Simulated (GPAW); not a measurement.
# Magnetic state of GdCoC2 from several starts, part 2 of 3

A self-consistent run ends on one state, which hangs on the start. Several orders of GdCoC2 are started in GPAW and their energies compared.

GPAW 26.7.0; PBE with U = 6 eV on Gd f; plane waves with GPAW's PAW setups, scalar-relativistic.

So far, largest spin moment in the augmentation sphere (μB): step 2 (order 1, typed as ferro ++) 6.95.

## (3) Order 2, typed as antiferro q=(0,0,1/2) +-+-

Another pattern of signs weighs the neighbour shells otherwise.

This order needs a doubled cell of 8 atoms. Its mesh is chosen so that both cells sample the same points.

File order2.py:

```python
import json
import numpy as np
from ase import Atoms
from ase.parallel import paropen, parprint
from gpaw import GPAW

atoms = Atoms(['Gd', 'Gd', 'Co', 'Co', 'C', 'C', 'C', 'C'],
    cell=[[3.64299258, 0.0, 0.0],
         [0.0, 2.24189146, 3.00195004],
         [0.0, -4.48378291, 6.00390008]],
    scaled_positions=[[0.0, 0.00388472, 0.00194236],
         [0.0, 0.00388472, 0.50194236],
         [0.5, 0.38828412, 0.19414206],
         [0.5, 0.38828412, 0.69414206],
         [0.5, 0.84968538, 0.27156661],
         [0.5, 0.84968538, 0.77156661],
         [0.5, 0.54313322, 0.42484269],
         [0.5, 0.54313322, 0.92484269]],
    pbc=True,
    magmoms=[7.0, -7.0, 2.0, -2.0, 0.0, 0.0, 0.0, 0.0])
atoms.calc = GPAW(mode={'name': 'pw', 'ecut': 700},
    xc='PBE',
    kpts={'size': (8, 8, 4), 'gamma': True},
    occupations={'name': 'fermi-dirac', 'width': 0.05},
    convergence={'density': 1e-05, 'energy': 1e-05},
    maxiter=200,
    setups={'Gd': ':f,6.0'},
    symmetry={'tolerance': 1e-4},
    txt='order2.txt')
e = atoms.get_potential_energy(force_consistent=True)
res = {'free_energy': e, 'energy_sigma0': atoms.get_potential_energy(), 'fermi_energy': atoms.calc.get_fermi_level()}
res['moments'] = atoms.get_magnetic_moments().tolist()
res['total'] = atoms.get_magnetic_moment()
parprint('site moments (muB):', np.round(res['moments'], 3))
parprint(f"total moment: {res['total']:.3f} muB")
parprint(f'free energy: {e:.6f} eV')
atoms.calc.write('order2.gpw')
with paropen('results.json', 'w') as f:
    json.dump(res, f)
```

Command:

```bash
$ OMP_NUM_THREADS=1 mpirun -n 4 gpaw python order2.py > order2.log
```

The log of the run:

```text
site moments (muB): [ 6.943e+00 -6.943e+00 -6.400e-02  6.400e-02 -4.000e-03  4.000e-03
  1.200e-02 -1.200e-02]
total moment: 0.000 muB
free energy: -83.144315 eV

--- order2.txt ---
Input parameters:
  mode=PW(ecut=700),
  convergence={'density': 1e-05, 'energy': 1e-05},
  kpts=MonkhorstPack(size=(8, 8, 4), gamma=True),
  maxiter=200,
  occupations=Occupations(name='fermi-dirac', width=0.05),
  setups={'Gd': ':f,6.0'},
  symmetry=Symmetry(tolerance=0.0001),
  xc=XC(name='PBE')

Diagonalizing LCAO Hamiltonian
Converting LCAO to pw mode

            C
            C

            CoC

             Co
        Gd

         Gd

Atoms  # Å, Bohr magnetons
|   | symbol |        x |         y |        z |    initial magnetic moments |
|---|--------|----------|-----------|----------|-----------------------------|
| 0 |     Gd | 0.000000 |  0.000000 | 0.023323 | ( 0.0000,  0.0000,  7.0000) |
| 1 |     Gd | 0.000000 | -2.241891 | 3.025274 | ( 0.0000,  0.0000, -7.0000) |
| 2 |     Co | 1.821496 |  0.000000 | 2.331219 | ( 0.0000,  0.0000,  2.0000) |
| 3 |     Co | 1.821496 | -2.241891 | 5.333169 | ( 0.0000,  0.0000, -2.0000) |
| 4 |      C | 1.821496 |  0.687257 | 4.181172 | ( 0.0000,  0.0000,  0.0000) |
| 5 |      C | 1.821496 | -1.554635 | 7.183122 | ( 0.0000,  0.0000,  0.0000) |
| 6 |      C | 1.821496 | -0.687257 | 4.181172 | ( 0.0000,  0.0000,  0.0000) |
| 7 |      C | 1.821496 | -2.929148 | 7.183122 | ( 0.0000,  0.0000,  0.0000) |

Unit cell  # Å
| periodic |        x |         y |        z |  lengths |    angles |
|----------|----------|-----------|----------|----------|-----------|
|      yes | 3.642993 |  0.000000 | 0.000000 | 3.642993 | 73.505613 |
|      yes | 0.000000 |  2.241891 | 3.001950 | 3.746703 | 90.000000 |
|      yes | 0.000000 | -4.483783 | 6.003900 | 7.493405 | 90.000000 |

Number of symmetries: 2

BZ-sampling:
  Number of BZ points: 256
  Number of IBZ points: 90

  Monkhorst-Pack size: [8, 8, 4]
  Monkhorst-Pack shift: [0.0625, 0.0625, 0.125]

Plane wave coefficients: 4150
Cutoff: 700.0 eV

Spin-components: 2 (collinear spins)
Bands:           46
Projectors:      48
Spin-degeneracy: 1
Datatype:        complex128

Parallelization:
  kpt:    4
  domain: 1
  band:   1

Density:
  Valence electrons: 70.0
  Components: 2
  Grid points: [24 24 48]
  Charge: 0.0  # |e|

Potential:
  Grid points: [24 24 48]

[... setups left out ...]
Reference energy: -693319.080124  # eV

eigensolver:
  PPCG
  Converge bands: occupied
  niter=2

density mixing:
  MSR1-Mixer
  Pratt-step length: 0.05
  Maximum mixing coefficient: 0.75
  Old densities: 10
  SVD Regularization: 0.005
  Good broyden scale: 1.0
  Trust region scale: 1.0
  Backstep threshold: 4.0
  History deletion threshold: 6.0
  Fourier metric: weight=20.0, sigma=0.015

occupation numbers:
  Fermi-Dirac:
    width: 0.0500  # eV

poisson solver:
  ecut: 5600.0  # eV

xc functional:
  name: PBE with 2 nearest neighbor stencil

convergence criteria:
- Maximum integral of absolute [dens]ity change: 1e-05 electrons / valence electron
- Maximum [total energy] change in last 3 cyles: 1e-05 eV / valence electron
- Maximum integral of absolute [eigenst]ate change: 4e-08 eV^2 / valence electron
maximum number of iterations: 200

SCF iterations
|iter     |      energy | eigst |  dens |  magmom |
|---------|-------------|-------|-------|---------|
|iter:   1|       0s | -111.763575 | +1.45 |       |  +0.0000|
|iter:   2|      15s |  -86.924945 | +0.34 | -0.35 |  +0.0000|
|iter:   3|      31s |  -85.234520 | -0.38 | -0.88 |  +0.0000|
|iter:   4|      47s |  -83.244275 | -0.34 | -0.94 |  +0.0000|
|iter:   5|      63s |  -82.595720 | -0.53 | -1.04 |  +0.0000|
|iter:   6|      79s |  -82.994567 | -0.79 | -1.20 |  +0.0000|
|iter:   7|      95s |  -83.239620 | -1.30 | -1.38 |  -0.0000|
|iter:   8|     110s |  -83.232811 | -1.93 | -1.61 |  +0.0000|
|iter:   9|     126s |  -83.140765 | -1.77 | -1.75 |  -0.0000|
|iter:  10|     142s |  -83.118911 | -1.88 | -1.89 |  +0.0000|
|iter:  11|     158s |  -83.128721 | -2.13 | -2.13 |  +0.0000|
|iter:  12|     174s |  -83.130606 | -3.02 | -2.53 |  -0.0000|
|iter:  13|     190s |  -83.131021 | -3.58 | -2.99 |  +0.0000|
|iter:  14|     206s |  -83.131359 | -3.92 | -3.19 |  -0.0000|
|iter:  15|     222s |  -83.131256c| -4.31 | -3.12 |  +0.0000|
|iter:  16|     237s |  -83.131349c| -4.60 | -3.39 |  -0.0000|
|iter:  17|     253s |  -83.131345c| -4.78 | -3.41 |  +0.0000|
|iter:  18|     269s |  -83.131360c| -5.09 | -3.89 |  -0.0000|
|iter:  19|     285s |  -83.131361c| -5.76 | -4.19 |  -0.0000|
|iter:  20|     301s |  -83.131361c| -6.14 | -4.49 |  -0.0000|
|iter:  21|     317s |  -83.131362c| -6.38 | -4.78 |  +0.0000|
|iter:  22|     333s |  -83.131363c| -6.85 | -4.85 |  +0.0000|
|iter:  23|     349s |  -83.131363c| -7.24 | -5.05c|  +0.0000|
|iter:  24|     362s |  -83.131363c| -7.48c| -5.11c|  +0.0000|

Converged in 24 steps
Energy contributions relative to reference atoms: (reference = -693319.080124)

Energy contributions:
  Kinetic:         138.548226
  Coulomb:        -125.460594
  Zero:             -1.269915
  External:          0.000000
  Xc:              -94.936127
  Entropy:          -0.025905
  Spinorbit:         0.000000
  ----------------------------
  Free energy:     -83.144315
  Extrapolated:    -83.131363

dipole moment: (-40.685005, 0.000362, -59.445906)  # |e|*Ang

Total magnetic moment: (0.000000, 0.000000, 0.000005)

Local magnetic moments
|        x |        y |         z |
|----------|----------|-----------|
| 0.000000 | 0.000000 |  6.942835 |  # Gd   0
| 0.000000 | 0.000000 | -6.942836 |  # Gd   1
| 0.000000 | 0.000000 | -0.064289 |  # Co   2
| 0.000000 | 0.000000 |  0.064297 |  # Co   3
| 0.000000 | 0.000000 | -0.003569 |  # C    4
| 0.000000 | 0.000000 |  0.003569 |  # C    5
| 0.000000 | 0.000000 |  0.011534 |  # C    6
| 0.000000 | 0.000000 | -0.011534 |  # C    7

Fermi level: 10.985
Eigenvalues  # (at kpt = [0.000, 0.000, 0.000])
| band index |      eig [eV] | occ [0-1] |      eig [eV] | occ [0-1] |
|------------|---------------|-----------|---------------|-----------|
|          0 |       -33.858 |     1.000 |       -33.858 |     1.000 |
|        ... |               |           |               |           |
|         27 |         9.022 |     1.000 |         9.022 |     1.000 |
|         28 |         9.317 |     1.000 |         9.317 |     1.000 |
|         29 |         9.424 |     1.000 |         9.424 |     1.000 |
|         30 |         9.731 |     1.000 |         9.731 |     1.000 |
|         31 |         9.768 |     1.000 |         9.768 |     1.000 |
|         32 |         9.991 |     1.000 |         9.991 |     1.000 |
|         33 |        10.561 |     1.000 |        10.561 |     1.000 |
|         34 |        10.844 |     0.943 |        10.844 |     0.943 |
|         35 |        11.832 |     0.000 |        11.832 |     0.000 |
|         36 |        12.230 |     0.000 |        12.230 |     0.000 |
|         37 |        12.573 |     0.000 |        12.573 |     0.000 |
|         38 |        12.698 |     0.000 |        12.698 |     0.000 |
|         39 |        13.109 |     0.000 |        13.109 |     0.000 |
|         40 |        14.129 |     0.000 |        14.129 |     0.000 |
|         41 |        14.798 |     0.000 |        14.798 |     0.000 |
|         42 |        14.920 |     0.000 |        14.920 |     0.000 |
|        ... |               |           |               |           |
|         45 |        15.199 |     0.000 |        15.199 |     0.000 |

No gap
No difference between direct/indirect transitions
```

Run time: 6.5 min. Hardware: 4 MPI ranks of Arm Neoverse V1, shared host; peak memory 1.7 GiB; 26 min of CPU time.

Spin moment in the augmentation sphere by atom:

```tsv
atom	spin moment in the augmentation sphere (μB)
Gd1	6.94
Gd2	-6.94
Co3	-0.06
Co4	0.06
C5	0.00
C6	0.00
C7	0.01
C8	-0.01
```

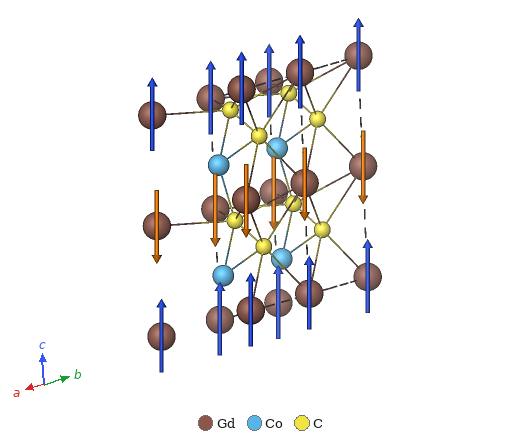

Spin moment in the augmentation sphere as arrows, the longest 6.94 μB. Up and down stand for the sign. Arrows give size and sign along the axis of quantisation, drawn up and down the page. The two directions have two colours. Bonds to atoms that aren't drawn are left out. 2×1×1 cells are drawn. Some periodic images of atoms are drawn too.

Numbers from this step:

```yaml
magnetization: 0 μB
final_state: antiferromagnetic
```

The moments seeded on 2 Co atoms fell under 0.15 μB.

It lies 1.19 meV a seeded atom over the first start, and its largest moment is 6.94 μB against 6.95 μB.

## (4) Run 3 (antiferro q=(1/2,1/2,1/2) +-+-)

Reversing part of the moments tests the sign of the couplings between them.

The cell is doubled to 8 atoms to hold this order. Its mesh is chosen so that both cells sample the same points.

File order3.py:

```python
import json
import numpy as np
from ase import Atoms
from ase.parallel import paropen, parprint
from gpaw import GPAW

atoms = Atoms(['Gd', 'Gd', 'Co', 'Co', 'C', 'C', 'C', 'C'],
    cell=[[7.28598516, 0.0, 0.0],
         [3.64299258, 2.24189146, 3.00195004],
         [3.64299258, -2.24189146, 3.00195004]],
    scaled_positions=[[0.99611528, 0.00388472, 0.00388472],
         [0.49611528, 0.00388472, 0.00388472],
         [0.86171588, 0.38828412, 0.38828412],
         [0.36171588, 0.38828412, 0.38828412],
         [0.5535907, 0.84968538, 0.54313322],
         [0.0535907, 0.84968538, 0.54313322],
         [0.5535907, 0.54313322, 0.84968538],
         [0.0535907, 0.54313322, 0.84968538]],
    pbc=True,
    magmoms=[7.0, -7.0, 2.0, -2.0, 0.0, 0.0, 0.0, 0.0])
atoms.calc = GPAW(mode={'name': 'pw', 'ecut': 700},
    xc='PBE',
    kpts={'size': (4, 8, 8), 'gamma': True},
    occupations={'name': 'fermi-dirac', 'width': 0.05},
    convergence={'density': 1e-05, 'energy': 1e-05},
    maxiter=200,
    setups={'Gd': ':f,6.0'},
    symmetry={'tolerance': 1e-4},
    txt='order3.txt')
e = atoms.get_potential_energy(force_consistent=True)
res = {'free_energy': e, 'energy_sigma0': atoms.get_potential_energy(), 'fermi_energy': atoms.calc.get_fermi_level()}
res['moments'] = atoms.get_magnetic_moments().tolist()
res['total'] = atoms.get_magnetic_moment()
parprint('site moments (muB):', np.round(res['moments'], 3))
parprint(f"total moment: {res['total']:.3f} muB")
parprint(f'free energy: {e:.6f} eV')
atoms.calc.write('order3.gpw')
with paropen('results.json', 'w') as f:
    json.dump(res, f)
```

Command:

```bash
$ OMP_NUM_THREADS=1 mpirun -n 4 gpaw python order3.py > order3.log
```

The log of the run:

```text
site moments (muB): [ 6.94 -6.94  0.   -0.   -0.    0.   -0.    0.  ]
total moment: -0.000 muB
free energy: -83.142140 eV

--- order3.txt ---
Input parameters:
  mode=PW(ecut=700),
  convergence={'density': 1e-05, 'energy': 1e-05},
  kpts=MonkhorstPack(size=(4, 8, 8), gamma=True),
  maxiter=200,
  occupations=Occupations(name='fermi-dirac', width=0.05),
  setups={'Gd': ':f,6.0'},
  symmetry=Symmetry(tolerance=0.0001),
[...]
|         30 |         9.763 |     1.000 |         9.763 |     1.000 |
[...]
|         40 |        14.870 |     0.000 |        14.869 |     0.000 |
|         41 |        14.924 |     0.000 |        14.924 |     0.000 |
|         42 |        14.973 |     0.000 |        14.973 |     0.000 |
|        ... |               |           |               |           |
|         45 |        15.198 |     0.000 |        15.201 |     0.000 |

No gap
No difference between direct/indirect transitions

[key lines of the parts left out:]
Free energy:     -83.142140
Converged in 22 steps
dipole moment: (-44.871064, 0.000000, -59.475008)  # |e|*Ang
Fermi level: 10.985
```

Elapsed: 6.8 min, on 4 MPI ranks; peak memory 1.9 GiB; 27 min of CPU time.

Spin moment in the augmentation sphere by atom:

```tsv
atom	spin moment in the augmentation sphere (μB)
Gd1	6.94
Gd2	-6.94
Co3	0.00
Co4	0.00
C5	0.00
C6	0.00
C7	0.00
C8	0.00
```

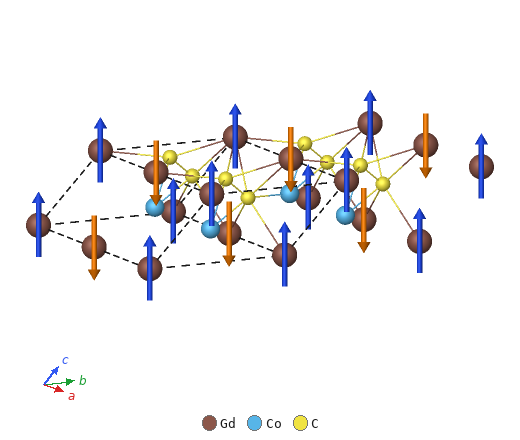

Spin moment in the augmentation sphere as arrows, the longest 6.94 μB. Up and down stand for the sign. Arrows give size and sign along the axis of quantisation, drawn up and down the page. The two directions have two colours. Bonds to atoms that aren't drawn are left out. 1×2×1 cells are drawn. Some periodic images of atoms are drawn too.

Numbers from this step:

| Item | Value |
| --- | --- |
| magnetization | 0 μB |
| final state | antiferromagnetic |

The moments seeded on 2 Co atoms fell under 0.15 μB.

It lies 1.74 meV a seeded atom over the first start, and its largest moment is 6.94 μB against 6.95 μB.

## (5) Start 4: antiferro q=(1/2,0,0) +-+-

An opposed order shows whether the pairs that it reverses prefer unlike signs.

The cell is doubled to 8 atoms to hold this order. Its mesh is chosen so that both cells sample the same points.

File order4.py:

```python
import json
import numpy as np
from ase import Atoms
from ase.parallel import paropen, parprint
from gpaw import GPAW

atoms = Atoms(['Gd', 'Gd', 'Co', 'Co', 'C', 'C', 'C', 'C'],
    cell=[[7.28598516, 0.0, 0.0],
         [0.0, 2.24189146, 3.00195004],
         [0.0, -2.24189146, 3.00195004]],
    scaled_positions=[[0.0, 0.00388472, 0.00388472],
         [0.5, 0.00388472, 0.00388472],
         [0.25, 0.38828412, 0.38828412],
         [0.75, 0.38828412, 0.38828412],
         [0.25, 0.84968538, 0.54313322],
         [0.75, 0.84968538, 0.54313322],
         [0.25, 0.54313322, 0.84968538],
         [0.75, 0.54313322, 0.84968538]],
    pbc=True,
    magmoms=[7.0, -7.0, 2.0, -2.0, 0.0, 0.0, 0.0, 0.0])
atoms.calc = GPAW(mode={'name': 'pw', 'ecut': 700},
    xc='PBE',
    kpts={'size': (4, 8, 8), 'gamma': True},
    occupations={'name': 'fermi-dirac', 'width': 0.05},
    convergence={'density': 1e-05, 'energy': 1e-05},
    maxiter=200,
    setups={'Gd': ':f,6.0'},
    symmetry={'tolerance': 1e-4},
    txt='order4.txt')
e = atoms.get_potential_energy(force_consistent=True)
res = {'free_energy': e, 'energy_sigma0': atoms.get_potential_energy(), 'fermi_energy': atoms.calc.get_fermi_level()}
res['moments'] = atoms.get_magnetic_moments().tolist()
res['total'] = atoms.get_magnetic_moment()
parprint('site moments (muB):', np.round(res['moments'], 3))
parprint(f"total moment: {res['total']:.3f} muB")
parprint(f'free energy: {e:.6f} eV')
atoms.calc.write('order4.gpw')
with paropen('results.json', 'w') as f:
    json.dump(res, f)
```

Command:

```bash
$ OMP_NUM_THREADS=1 mpirun -n 4 gpaw python order4.py > order4.log
```

The log of the run:

```text
site moments (muB): [ 6.941 -6.941 -0.    -0.     0.    -0.     0.    -0.   ]
total moment: -0.000 muB
free energy: -83.141865 eV

--- order4.txt ---
Input parameters:
  mode=PW(ecut=700),
  convergence={'density': 1e-05, 'energy': 1e-05},
  kpts=MonkhorstPack(size=(4, 8, 8), gamma=True),
  maxiter=200,
  occupations=Occupations(name='fermi-dirac', width=0.05),
  setups={'Gd': ':f,6.0'},
[...]
|         29 |         9.424 |     1.000 |         9.424 |     1.000 |
[...]
|         39 |        12.909 |     0.000 |        12.909 |     0.000 |
|         40 |        13.126 |     0.000 |        13.126 |     0.000 |
|         41 |        14.802 |     0.000 |        14.802 |     0.000 |
|        ... |               |           |               |           |
|         45 |        15.115 |     0.000 |        15.131 |     0.000 |

No gap
No difference between direct/indirect transitions


[key lines of the parts left out:]
Free energy:     -83.141865
Converged in 23 steps
dipole moment: (-40.684846, 0.000000, -59.445790)  # |e|*Ang
Fermi level: 10.987
```

Run time: 5.6 min. Hardware: 4 MPI ranks; peak memory 1.6 GiB.

Read from the output:

* magnetization: 0 μB
* final state: antiferromagnetic
* largest moment: 6.941 μB

The moments seeded on 2 Co atoms fell under 0.15 μB.

It lies 1.81 meV a seeded atom over the first start, and its largest moment is 6.94 μB against 6.95 μB.

## (6) Run 5 (antiferro q=(0,1/2,1/2) +--+)

Reversing part of the moments tests the sign of the couplings between them.

The cell is doubled to 8 atoms to hold this order. Its mesh is chosen so that both cells sample the same points.

File order5.py:

```python
import json
import numpy as np
from ase import Atoms
from ase.parallel import paropen, parprint
from gpaw import GPAW

atoms = Atoms(['Gd', 'Gd', 'Co', 'Co', 'C', 'C', 'C', 'C'],
    cell=[[3.64299258, 0.0, 0.0],
         [0.0, 4.48378291, 6.00390008],
         [0.0, 0.0, 6.00390008]],
    scaled_positions=[[0.0, 0.0, 0.00388472],
         [0.0, 0.5, 0.00388472],
         [0.5, 0.0, 0.38828412],
         [0.5, 0.5, 0.38828412],
         [0.5, 0.15327608, 0.54313322],
         [0.5, 0.65327608, 0.54313322],
         [0.5, 0.84672392, 0.84968538],
         [0.5, 0.34672392, 0.84968538]],
    pbc=True,
    magmoms=[7.0, -7.0, -2.0, 2.0, 0.0, 0.0, 0.0, 0.0])
atoms.calc = GPAW(mode={'name': 'pw', 'ecut': 700},
    xc='PBE',
    kpts={'size': (8, 4, 8), 'gamma': True},
    occupations={'name': 'fermi-dirac', 'width': 0.05},
    convergence={'density': 1e-05, 'energy': 1e-05},
    maxiter=200,
    setups={'Gd': ':f,6.0'},
    symmetry={'tolerance': 1e-4},
    txt='order5.txt')
e = atoms.get_potential_energy(force_consistent=True)
res = {'free_energy': e, 'energy_sigma0': atoms.get_potential_energy(), 'fermi_energy': atoms.calc.get_fermi_level()}
res['moments'] = atoms.get_magnetic_moments().tolist()
res['total'] = atoms.get_magnetic_moment()
parprint('site moments (muB):', np.round(res['moments'], 3))
parprint(f"total moment: {res['total']:.3f} muB")
parprint(f'free energy: {e:.6f} eV')
atoms.calc.write('order5.gpw')
with paropen('results.json', 'w') as f:
    json.dump(res, f)
```

Command:

```bash
$ OMP_NUM_THREADS=1 mpirun -n 4 gpaw python order5.py > order5.log
```

The log of the run:

```text
UserWarning: The angles between your unit-cell vectors are 36.8, 90.0 and 90.0 degrees.  Results may be wrong!  Please Niggli-reduce your unit-cell so that the angles are closer to 90 degrees:

  from ase.build import niggli_reduce
  niggli_reduce(atoms)

[...]
|         30 |         9.725 |     1.000 |         9.725 |     1.000 |
[...]
|         40 |        14.462 |     0.000 |        14.462 |     0.000 |
|         41 |        14.566 |     0.000 |        14.566 |     0.000 |
|         42 |        14.805 |     0.000 |        14.805 |     0.000 |
|        ... |               |           |               |           |
|         45 |        15.176 |     0.000 |        15.176 |     0.000 |

No gap
No difference between direct/indirect transitions

[key lines of the parts left out:]
Free energy:     -83.145548
Converged in 24 steps
dipole moment: (-40.685021, -37.146853, -109.229359)  # |e|*Ang
Fermi level: 10.988
```

Elapsed: 8.5 min, on 4 MPI ranks; peak memory 1.9 GiB; 34 min of CPU time.

The program warns that the cell vectors are strongly skewed. A reduced cell would be the safer input.

Numbers from this step:

| Item | Value |
| --- | --- |
| magnetization | 0 μB |
| final state | antiferromagnetic |
| largest moment | 6.944 μB |

The moments seeded on 2 Co atoms fell under 0.15 μB.

It lies 0.885 meV a seeded atom over the first start, and its largest moment is 6.94 μB against 6.95 μB.

(Part 2 of 3 ends here.)

[Logs and program files are shortened in this print: banners, set-up blocks, solver, clock and traceback lines can be left out without a mark of their own.]

[Logs are printed without paths, hosts, clocks, repeated set-up lines and the standing remarks that a program may print on its own settings, such as how far it seeks lower states.]

[Hosts, paths, dates, database ids (printed as entryN), source tags and the programs' standing remarks are cut or masked in the printed files.]

[Where a cell is said to come from a database of computed structures, the database is the Materials Project.]
